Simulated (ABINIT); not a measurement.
# Bands of CdCl₂ along high-symmetry lines

CdCl₂ in the tetragonal space group P4̄m2; a = 4.077 Å and c = 5.347 Å. The plot shows bands calculated in ABINIT with the LDA functional (a plane-wave cutoff of 1279 eV). Dots are the computed points. Zero is the top of the valence band.

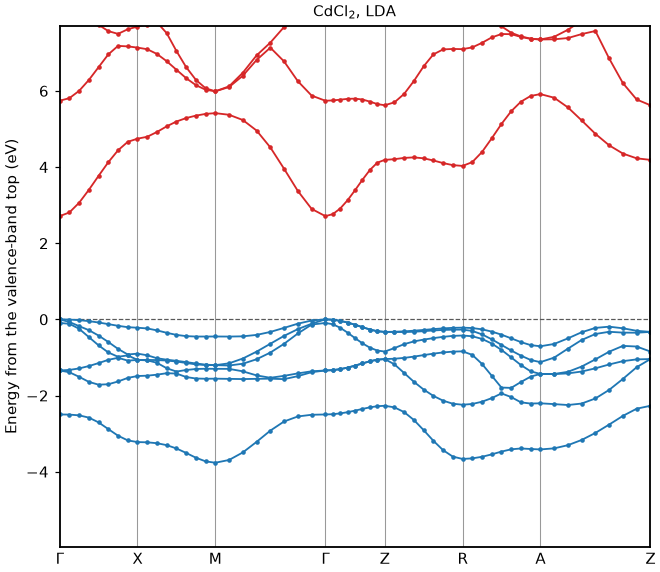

## Read from the plot

1. Where on the path does the valence band peak?
2. Where is the bottom of the conduction band?
3. Is the gap on this path direct, and how large is it?

## Answers

1. At Γ.
2. At Γ.
3. Direct, 2.71 eV.

Gaps from LDA tend to fall short of measured ones, often by a third or more. The run leaves out spin–orbit coupling, which splits some of these bands by up to a few tenths of an eV. This is not the usual form of CdCl₂, which has the space group R3̄m.

Wall times in the study that this comes from, which may hold more runs than are used here (ABINIT, LDA, CdCl2, 3 atoms, cutoff 47 Ha), all on 4 MPI ranks of Arm Neoverse V1, shared host:

| run | k-mesh | wall time |
| --- | --- | --- |
| SCF | 6×6×4 | 77 s |
| bands | – | 84 s |

Each time is that of one step. Some steps read the files of earlier runs, which need not all be listed here.
